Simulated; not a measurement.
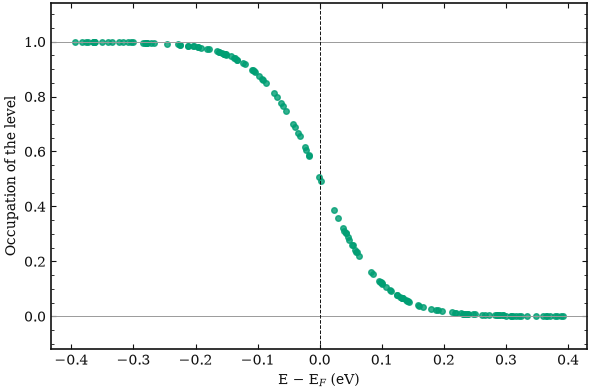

Occupations of the one-electron levels of the k mesh against their energy, from a run on Si, space group I4_1/amd (No. 141), 2 atoms in the cell, with the program.

**Which smearing scheme was used (Fermi-Dirac, Gaussian, Methfessel-Paxton or cold), and about what width?**

Fermi-Dirac smearing with a width of 0.05 eV. The occupations stay between 0 and 1 and have long exponential tails; the slope at the Fermi level is 1/(4 × width).

Timing: the run behind this (2 atoms in its input) took 2.6 min on one thread of Arm Neoverse V2. The host was shared with other jobs. The program was a development build.
